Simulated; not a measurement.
# CdS (P6_3mc): Cd_i (6-fold void), q = +1

How does the lattice of CdS (P6_3mc) respond to Cd_i (6-fold void) at charge +1, and which states lie at the filling edge? The model is a cell of 72 host atoms with 1 Cd put in.

Program: an electronic-structure code. Level of theory: plane-wave PAW DFT, r2SCAN; relaxation and single points of a defect supercell at fixed charge in a uniform background. Results are calculated unless marked as measured.

## (1) Set-up

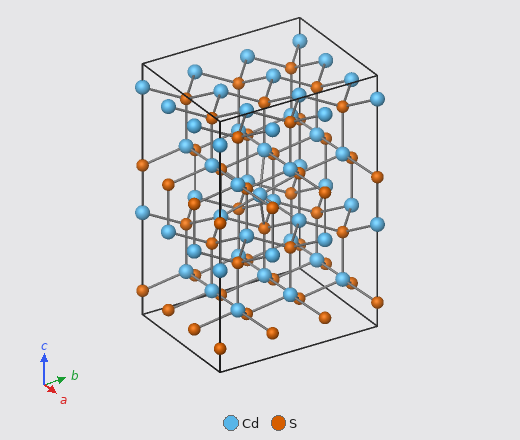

Start, viewed slightly off an axis; cadmium blue, sulfur orange. Bonds to atoms that aren't drawn are left out. Some periodic images of atoms are drawn too.

The cell holds 73 atoms: 37 Cd and 36 S. Its edges and angles: a = 12.492 Å, b = 12.492 Å, c = 13.535 Å, α = 90.0°, β = 90.0°, γ = 120.0°. It derives from CdS (space group P6_3mc). Nearest the centre at fractional (0.279, 0.721, 0.094): Cd73 at 0.00 Å, S23 at 2.44 Å, Cd17 at 2.44 Å, Cd10 at 2.44 Å, Cd42 at 2.44 Å, S12 at 2.44 Å, S44 at 2.44 Å, S15 at 3.80 Å. The cell carries charge +1.

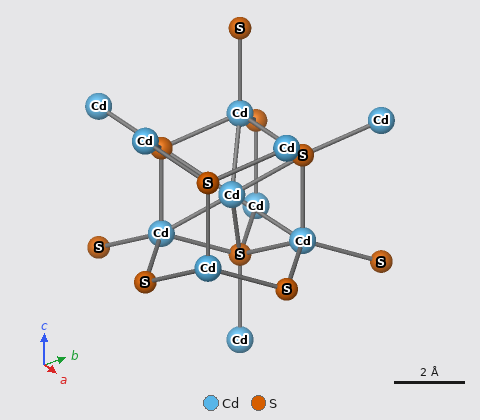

The atoms within 5 Å of the centre.

As a file:

```xyz
73
Lattice="12.4917 0.0000 0.0000 -6.2458 10.8181 0.0000 0.0000 0.0000 13.5350" Properties=species:S:1:pos:R:3 pbc="T T T"
Cd    2.0819    1.2020    3.3845
Cd    0.0000    2.4040    0.0007
S     2.0819    1.2020    5.9344
S     0.0000    2.4040    2.5506
Cd    2.0819    1.2020   10.1520
Cd    0.0000    2.4040    6.7682
S     2.0819    1.2020   12.7019
S     0.0000    2.4040    9.3181
Cd    0.0000    4.8080    3.3845
Cd   -2.0819    6.0101    0.0007
S     0.0000    4.8080    5.9344
S    -2.0819    6.0101    2.5506
Cd    0.0000    4.8080   10.1520
Cd   -2.0819    6.0101    6.7682
S     0.0000    4.8080   12.7019
S    -2.0819    6.0101    9.3181
Cd   -2.0819    8.4141    3.3845
Cd   -4.1639    9.6161    0.0007
S    -2.0819    8.4141    5.9344
S    -4.1639    9.6161    2.5506
Cd   -2.0819    8.4141   10.1520
Cd   -4.1639    9.6161    6.7682
S    -2.0819    8.4141   12.7019
S    -4.1639    9.6161    9.3181
Cd    6.2458    1.2020    3.3845
Cd    4.1639    2.4040    0.0007
S     6.2458    1.2020    5.9344
S     4.1639    2.4040    2.5506
Cd    6.2458    1.2020   10.1520
Cd    4.1639    2.4040    6.7682
S     6.2458    1.2020   12.7019
S     4.1639    2.4040    9.3181
Cd    4.1639    4.8080    3.3845
Cd    2.0819    6.0101    0.0007
S     4.1639    4.8080    5.9344
S     2.0819    6.0101    2.5506
Cd    4.1639    4.8080   10.1520
Cd    2.0819    6.0101    6.7682
S     4.1639    4.8080   12.7019
S     2.0819    6.0101    9.3181
Cd    2.0819    8.4141    3.3845
Cd    0.0000    9.6161    0.0007
S     2.0819    8.4141    5.9344
S     0.0000    9.6161    2.5506
Cd    2.0819    8.4141   10.1520
Cd    0.0000    9.6161    6.7682
S     2.0819    8.4141   12.7019
S     0.0000    9.6161    9.3181
Cd   10.4097    1.2020    3.3845
Cd    8.3278    2.4040    0.0007
S    10.4097    1.2020    5.9344
S     8.3278    2.4040    2.5506
Cd   10.4097    1.2020   10.1520
Cd    8.3278    2.4040    6.7682
S    10.4097    1.2020   12.7019
S     8.3278    2.4040    9.3181
Cd    8.3278    4.8080    3.3845
Cd    6.2458    6.0101    0.0007
S     8.3278    4.8080    5.9344
S     6.2458    6.0101    2.5506
Cd    8.3278    4.8080   10.1520
Cd    6.2458    6.0101    6.7682
S     8.3278    4.8080   12.7019
S     6.2458    6.0101    9.3181
Cd    6.2458    8.4141    3.3845
Cd    4.1639    9.6161    0.0007
S     6.2458    8.4141    5.9344
S     4.1639    9.6161    2.5506
Cd    6.2458    8.4141   10.1520
Cd    4.1639    9.6161    6.7682
S     6.2458    8.4141   12.7019
S     4.1639    9.6161    9.3181
Cd   -1.0196    7.8007    1.2757
```

The host's dielectric constants go in as inputs: (6.29, 6.29, 6.38) for the electrons alone, (9.82, 9.82, 10.49) with the ions, computed on the host (DFPT, PBEsol, on the r2SCAN cell), and a cell off the functional's own equilibrium shifts the ionic part.

The cell's shortest repeat is 12.5 Å.

The run is spin-polarised, with the moment locked to 1 μB.

## (2) Geometry, r2SCAN

Each atom starts 0.05 Å or so off its site in a random direction: a symmetric start keeps its symmetry, and would miss off-centre moves and Jahn–Teller distortions. Forces are taken at one point at (¼, ¼, ¼). The cell holds 1 electron fewer than the neutral one, with a uniform background that keeps it neutral on the whole. The electron count is odd, so at least one spin is unpaired; this run locks the moment at 1 μB.

The input, qp1_M1.relax/input.yaml:

```yaml
crystal:
  lattice:
    - [4.16389271, -3.0e-08, 0.0]
    - [-2.08194633, 3.60603688, 0.0]
    - [0.0, 0.0, 6.76750797]
  atoms:
    - { symbol: Cd, position: [0.66666667, 0.33333333, 0.50010522] }
    - { symbol: Cd, position: [0.33333333, 0.66666667, 0.00010522] }
    - { symbol: S, position: [0.66666667, 0.33333333, 0.87689478] }
    - { symbol: S, position: [0.33333333, 0.66666667, 0.37689478] }
  supercell: [3, 3, 2]
  defects:
    - { interstitial: { symbol: Cd, position: [0.278919, 0.721081, 0.09425] } }
total_charge: 1
basis:
  ecutwfc: 500
  xc_grid: 2
hamiltonian:
  xc: r2scan
  pseudopotentials: { kind: paw, paw: { folder: soft_1 } }
kpoints:
  mp_grid: { grid: [1, 1, 1], shift: [0.25, 0.25, 0.25] }
magnetization:
  spin_polarized: true
  initial_magnetization: 1
  spin_locking: { lock_magnetization: hard }
scf:
  occupations: { method: fixed }
  max_iter: 60
output:
  forces: true
  charged_corrections: { epsilon: [6.29, 6.29, 6.38], static_epsilon: [9.82, 9.82, 10.49] }
relax:
  f_tol: 0.02
  max_steps: 80
  random_displacement: { amplitude: 0.05, seed: 5927 }
checkpoint:
  write: "../qp1_M1.relax.run"
  compress: false
  write_wavefunctions: true
  write_every: 100000
```

The run is started by

```bash
> dft run input.yaml --threads 32 --pin off --max-ram 56524MiB --backend cuda --events-out ev --progress --plain --runs-dir out --max-vram 78GiB
```

Numbers of over 12 decimals in the logs are rounded to 6 here.

What it wrote:

```text
[... repeated set-up lines and file paths are left out, and long positions are rounded to six places ...]
Warning: This run holds its total moment fixed (magnetization.spin_locking.lock_magnetization: hard) and mixes its density by anderson or broyden (scf.mixing.algorithm, typed or taken by auto). [...]
Engine: dft, aarch64-unknown-linux-gnu
Pseudopotentials: kind: paw
Pseudopotential: Cd, paw, valence charge 20, recommended cutoff 500 eV (meta_gga), soft_1/Cd.paw
Pseudopotential: S, paw, valence charge 6, recommended cutoff 500 eV (meta_gga), soft_1/S.paw
Functional definition: r2SCAN
  parameter k0 = 0.174
  parameter k1 = 0.065
  parameter a1 = 4.9479
  exchange = r2scan_x(k0 = k0, k1 = k1, a1 = a1)
  correlation = r2scan_c
[...]
Crystal: 73 atoms, lattice volume = 1829.073 Å³
Basis set: ecut = 500 eV, 46549 PW (Γ), exchange–correlation on 192×192×200 points (8 copies of the dense FFT grid, shifted against one another)
Bands: 574, of which v1, the nominal top of the filled ones, is band 478 counted from 1 (477 counted from 0)
Symmetry: 1 space group operations
k-points: 1
Non-local potential: Cd, projectors of the file, l = 0: 3, l = 1: 2, l = 2: 2, l = 3: 1
Non-local potential: S, projectors of the file, l = 0: 2, l = 1: 2, l = 2: 1
PAW form: soft (Blöchl's): semilocal exchange-correlation on the pseudo side does not see the compensation charge
PAW frozen core: Cd, regenerated for the run's functional (the file was generated under x = pbe(κ = 0.804, μ = 0.219515), c = pbe(β = 0.066725))
PAW frozen core: S, regenerated for the run's functional (the file was generated under x = pbe(κ = 0.804, μ = 0.219515), c = pbe(β = 0.066725))
PAW one-centre angular grid: Cd, 590 points (default); XC on 160 Gauss nodes
PAW one-centre angular grid: S, 302 points (default); XC on 160 Gauss nodes
Initial density: superposition of atomic densities (chi_scale 0.1, normalization cell, long waves kept (reshape's long-wave potential 0.18 eV rms))
Starting moments: Σ|m| = 1 μB on 73 of 73 sites
Initial wavefunctions: pseudopotential atomic-orbital guess
[...]
Functional: x = r2scan, c = r2scan; τ floored in thin density (d = 2e-4 eV/Å³)
iter 1 solved again at ethr=1.70e-3 eV; its pass at ethr=3.10e-3 eV (dr2=1.63e1 eV) is discarded
SCF iter   1: F=—  HF=-338596.403273 eV  |F-HF|=—  |Δ(HF+E_count)|=         —  Δρ=1.70e-2 (↑1.64e-2 ↓1.70e-2)  dr2=1.63e1  dr2_τ=1.34e-1  dr2_m=3.10e-2  M=1.000 μB ∫|m|=1.037 μB  β_m=1.20  ethr=1.70e-3  ⟨swp⟩=1.0  Hψ=5014  notcnv=0  defer=184
preconditioner: auto → Resta (q_TF=auto, 2.448 Å⁻¹)  ε∞=4.2  [insulator: Δε(μ)=0.911 eV  Ē_g=12.385 eV  n_scr=454 (ndim 8)  ℏωp=22.3 eV  f_vac=0.080  ε∞_Penn≈4.2]
spin=Collinear: Resta preconditioning applied to the charge; magnetization (m = ρ↑ − ρ↓) channel mixes plain (no charge-response kernel on spin).
SCF iter   2: F=—  HF=-338595.431925 eV  |F-HF|=—  |Δ(HF+E_count)|=   9.71e-1  Δρ=1.11e-2 (↑1.11e-2 ↓1.10e-2)  dr2=7.26e0  dr2_τ=1.28e-1  dr2_m=1.21e-3  M=1.000 μB ∫|m|=1.132 μB  β_m=1.20  ethr=1.70e-3  ⟨swp⟩=3.0  Hψ=1408  notcnv=0  defer=188  κ⁻¹=1.0e0(r=1)
[...]
SCF iter  11: F=-338596.028363 eV  HF=-338596.028355 eV  |F-HF|=7.53e-6  |Δ(HF+E_count)|=   1.57e-5  Δρ=1.40e-5 (↑1.36e-5 ↓1.40e-5)  dr2=6.18e-6  dr2_τ=2.00e-7  dr2_m=4.42e-8  M=1.000 μB ∫|m|=1.130 μB  ethr=1.05e-9  ⟨swp⟩=4.0  Hψ=3470  notcnv=0
SCF 1 converged in 11 iterations: F = -338596.028363 eV  dr2 = 6.18e-6
  greatest PAW one-centre occupation: 1.002 electrons in one spin orbital (limit 2), on the Cd atom at site 72 (counted from 0), in its partial waves of l = 0
relax step   1: F+E_penalty+E_count = -338596.02836256 eV  Δ(F+E_penalty+E_count) = +0.000e0 eV  max|allowed force component| = 3.374e0 eV/Å  Δτ_max = 0.0000 Å  (11 SCF iters, dr2 threshold 1.00e-5 eV, accepted)
[... the SCF cycles and remarks between the steps are left out from here to the last step ...]
relax step   2: F+E_penalty+E_count = -338598.39810642 eV  Δ(F+E_penalty+E_count) = -2.370e0 eV  max|allowed force component| = 1.205e0 eV/Å  Δτ_max = 0.1971 Å  (8 SCF iters, dr2 threshold 1.00e-4 eV, accepted)
relax step   3: F+E_penalty+E_count = -338598.83717729 eV  Δ(F+E_penalty+E_count) = -4.391e-1 eV  max|allowed force component| = 7.131e-1 eV/Å  Δτ_max = 0.1949 Å  (7 SCF iters, dr2 threshold 9.07e-5 eV, accepted)
relax step   4: F+E_penalty+E_count = -338599.02374236 eV  Δ(F+E_penalty+E_count) = -1.866e-1 eV  max|allowed force component| = 4.857e-1 eV/Å  Δτ_max = 0.1995 Å  (7 SCF iters, dr2 threshold 6.48e-5 eV, accepted)
relax step   5: F+E_penalty+E_count = -338599.15367489 eV  Δ(F+E_penalty+E_count) = -1.299e-1 eV  max|allowed force component| = 3.723e-1 eV/Å  Δτ_max = 0.2000 Å  (7 SCF iters, dr2 threshold 8.27e-5 eV, accepted)
relax step   6: F+E_penalty+E_count = -338599.25012265 eV  Δ(F+E_penalty+E_count) = -9.645e-2 eV  max|allowed force component| = 2.399e-1 eV/Å  Δτ_max = 0.2000 Å  (7 SCF iters, dr2 threshold 6.43e-5 eV, accepted)
relax step   7: F+E_penalty+E_count = -338599.29537705 eV  Δ(F+E_penalty+E_count) = -4.525e-2 eV  max|allowed force component| = 2.841e-2 eV/Å  Δτ_max = 0.2000 Å  (7 SCF iters, dr2 threshold 2.39e-5 eV, accepted)
relax step   8: F+E_penalty+E_count = -338599.29538074 eV  Δ(F+E_penalty+E_count) = -3.690e-6 eV  max|allowed force component| = 2.842e-2 eV/Å  Δτ_max = 0.0000 Å  (6 SCF iters, accepted)
[...]
relax step   9: F+E_penalty+E_count = -338599.29675219 eV  Δ(F+E_penalty+E_count) = -1.371e-3 eV  max|allowed force component| = 6.780e-3 eV/Å  Δτ_max = 0.0226 Å  (9 SCF iters, accepted)
[...]
SCF converged after 2 iterations
[...]
- { symbol: Cd, position: [0.216723, 0.782972, 0.257514] }
    - { symbol: Cd, position: [0.108906, 0.890451, -0.001504] }
    - { symbol: S, position: [0.220588, 0.778885, 0.442696] }
    - { symbol: S, position: [0.109160, 0.890312, 0.187275] }
    - { symbol: Cd, position: [0.220974, 0.778542, 0.747524] }
    - { symbol: Cd, position: [0.108329, 0.891026, 0.501104] }
    - { symbol: S, position: [0.220038, 0.779497, 0.936958] }
    - { symbol: S, position: [0.109744, 0.889694, 0.688726] }
    - { symbol: Cd, position: [0.557895, 0.117428, 0.252761] }
    - { symbol: Cd, position: [0.440568, 0.222161, 0.000702] }
    - { symbol: S, position: [0.554456, 0.112445, 0.439768] }
    - { symbol: S, position: [0.442639, 0.222374, 0.188512] }
    - { symbol: Cd, position: [0.555602, 0.112529, 0.746413] }
    - { symbol: Cd, position: [0.441858, 0.222838, 0.500024] }
    - { symbol: S, position: [0.557769, 0.118867, 0.935782] }
    - { symbol: S, position: [0.442624, 0.221976, 0.687853] }
    - { symbol: Cd, position: [0.557254, 0.442113, 0.252562] }
    - { symbol: Cd, position: [0.448033, 0.551048, -0.010263] }
    - { symbol: S, position: [0.554362, 0.445071, 0.439658] }
    - { symbol: S, position: [0.444117, 0.555206, 0.189990] }
    - { symbol: Cd, position: [0.555553, 0.443864, 0.746466] }
    - { symbol: Cd, position: [0.443451, 0.555885, 0.501308] }
    - { symbol: S, position: [0.557321, 0.442081, 0.935839] }
    - { symbol: S, position: [0.443693, 0.555587, 0.689397] }
    - { symbol: Cd, position: [0.563352, 0.782178, 0.256985] }
    - { symbol: Cd, position: [0.448657, 0.901216, -0.009830] }
    - { symbol: S, position: [0.554569, 0.778788, 0.442283] }
    - { symbol: S, position: [0.444179, 0.891629, 0.190722] }
    - { symbol: Cd, position: [0.556450, 0.778580, 0.746967] }
    - { symbol: Cd, position: [0.443598, 0.891292, 0.501395] }
    - { symbol: S, position: [0.556235, 0.779643, 0.936305] }
    - { symbol: S, position: [0.443804, 0.889452, 0.689482] }
    - { symbol: Cd, position: [0.888667, 0.110783, 0.250633] }
    - { symbol: Cd, position: [0.777674, 0.221924, 0.000635] }
    - { symbol: S, position: [0.887547, 0.111753, 0.438117] }
    - { symbol: S, position: [0.777516, 0.222018, 0.188326] }
    - { symbol: Cd, position: [0.888316, 0.110986, 0.749592] }
    - { symbol: Cd, position: [0.776776, 0.222729, 0.500093] }
    - { symbol: S, position: [0.887519, 0.111747, 0.938105] }
    - { symbol: S, position: [0.777503, 0.221915, 0.687876] }
    - { symbol: Cd, position: [0.882252, 0.441756, 0.252655] }
    - { symbol: Cd, position: [0.777283, 0.558826, 0.000665] }
    - { symbol: S, position: [0.887002, 0.444964, 0.439633] }
    - { symbol: S, position: [0.777027, 0.556734, 0.188458] }
    - { symbol: Cd, position: [0.886934, 0.443827, 0.746402] }
    - { symbol: Cd, position: [0.776644, 0.557552, 0.500028] }
    - { symbol: S, position: [0.880755, 0.441785, 0.935769] }
    - { symbol: S, position: [0.777426, 0.556760, 0.687867] }
    - { symbol: Cd, position: [0.888220, 0.778459, 0.250461] }
    - { symbol: Cd, position: [0.777428, 0.890335, -0.001483] }
    - { symbol: S, position: [0.887605, 0.778682, 0.438034] }
    - { symbol: S, position: [0.778188, 0.890003, 0.187203] }
    - { symbol: Cd, position: [0.888343, 0.777866, 0.749719] }
    - { symbol: Cd, position: [0.778299, 0.890841, 0.500765] }
    - { symbol: S, position: [0.887561, 0.778523, 0.938190] }
    - { symbol: S, position: [0.778330, 0.889678, 0.688423] }
    - { symbol: Cd, position: [0.331956, 0.667891, 0.100761] }
```

Run time: 26 s. Hardware: 1 × NVIDIA GB200 with 32 threads of Arm Neoverse V2, shared host; peak memory 4.5 GiB.

Step by step:

| step | energy less that of the first step (eV) | largest force component (eV/Å) |
| --- | --- | --- |
| 1 | 0.0000 | 3.3741 |
| 2 | -2.3697 | 1.2047 |
| 3 | -2.8088 | 0.7131 |
| 4 | -2.9954 | 0.4857 |
| 5 | -3.1253 | 0.3723 |
| 6 | -3.2218 | 0.2399 |
| 7 | -3.2670 | 0.0284 |
| 8 | -3.2670 | 0.0284 |
| 9 | -3.2684 | 0.0068 |

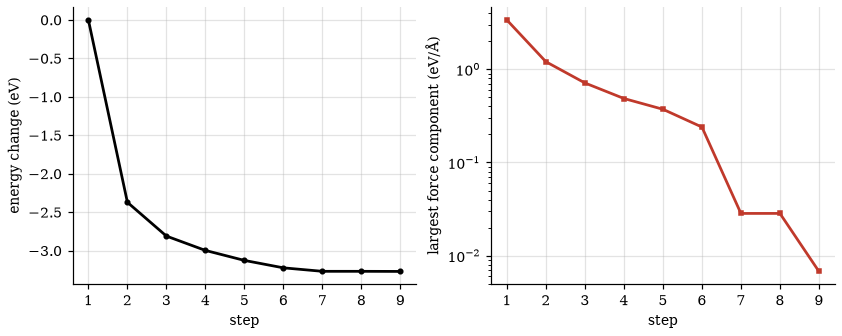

Energy and largest force along the relaxation.

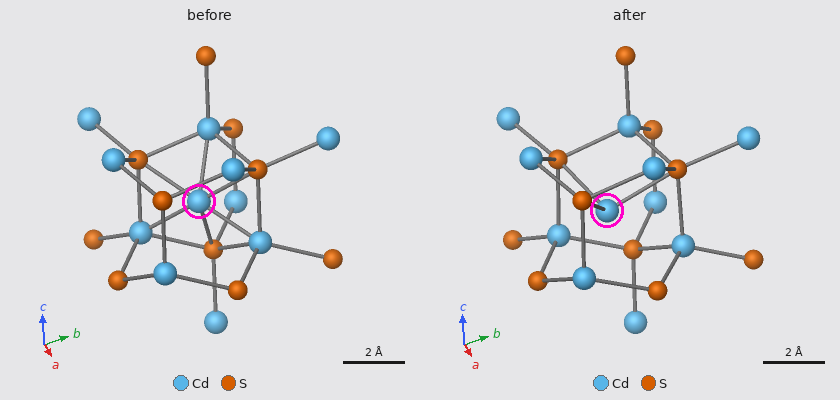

Before and after: the atoms that start within 5 Å of the centre. Cd73, which moves most, is ringed if it is among them.

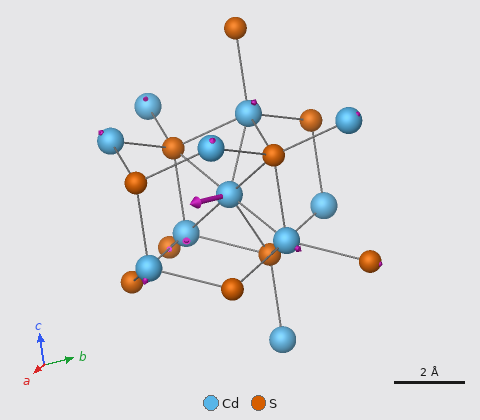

Displacements in the relaxation from the typed sites near the centre, exaggerated, the mean shift taken out; the longest in the cell stands for 1.16 Å.

The atoms that moved most (Å, from the sites as typed, ahead of the random displacement, the mean shift of all atoms taken out):

```
atom      dx      dy      dz  length
Cd73   0.999  -0.574   0.089   1.155
Cd42  -0.020   0.135  -0.133   0.190
Cd10  -0.124  -0.050  -0.132   0.188
Cd34   0.077  -0.047  -0.138   0.165
Cd17  -0.097   0.058   0.102   0.152
Cd41   0.074   0.049   0.095   0.130
 Cd9  -0.006  -0.088   0.095   0.130
 S31  -0.017   0.086  -0.035   0.094
```

The largest force component ends at 0.0068 eV/Å, within the tolerance of 0.02 eV/Å. The energy fell by 3.27 eV, counted from the randomly displaced start.

Neighbours of Cd73 at the end:

```
atom  distance (Å)
 S44         2.709
 S12         2.710
 S36         2.716
Cd34         2.934
Cd42         2.935
Cd10         2.936
Cd17         3.273
Cd41         3.277
 Cd9         3.280
 S23         3.281
 S47         3.293
 S15         3.299
```

[end of part 1 of 2]

[Logs are printed without paths, hosts, clocks, repeated set-up lines and the standing remarks that a program may print on its own settings, such as how far it seeks lower states.]

[Hosts, paths, dates, database ids (printed as entryN), source tags and the programs' standing remarks are cut or masked in the printed files.]

[A defect's name tells the site on which it was built; relaxed atoms can leave that site.]

[For some hosts the program warned that the k-mesh of the response run may be too coarse for force constants and the static dielectric constant; such warnings are not shown here.]
